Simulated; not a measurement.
# Density of states of 1H-MoTe₂ monolayer stretched by 4 %

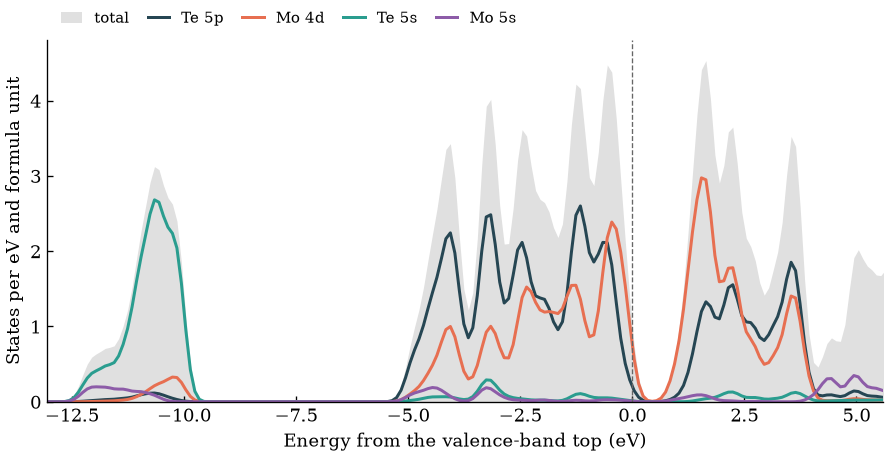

1H-MoTe₂ monolayer stretched by 4 %; a = 3.659 Å in the plane. A PBEsol calculation by the program (a plane-wave cutoff of 420 eV and 12 × 12 × 1 k-points). The curves are smoothed (Gaussian, σ = 0.13 eV). Zero is the top of the valence band. Much of the empty weight without a curve is what the projection leaves unassigned; the run counts them as Mo 5p, though other empty shells have a part in them.

At the top of the valence band, within 1 eV of its edge, the states are a mix of Mo 4d (51 %) and Te 5p (45 %). Above the gap of 0.8 eV, the first 1.5 eV of empty states are mostly Mo 4d (63 %) with Te 5p (30 %). Two groups of filled states stand apart in the plot, 4.7 eV from each other: 14 electrons per formula unit between −5.2 and 0.0 eV (Te 5p leads) and 4 electrons per formula unit between −12.5 and −9.9 eV (Te 5s leads).

PBEsol as a rule gives too small a gap. Spin–orbit coupling is left out; with Te it would split and shift some states.

Cost of the run (SCF, states at listed k-points and DOS, PBEsol, Te2Mo, 3 atoms, k-mesh 12×12×1, cutoff 420 eV): 9.5 s of wall time on 4 threads of Arm Neoverse V2, shared host.
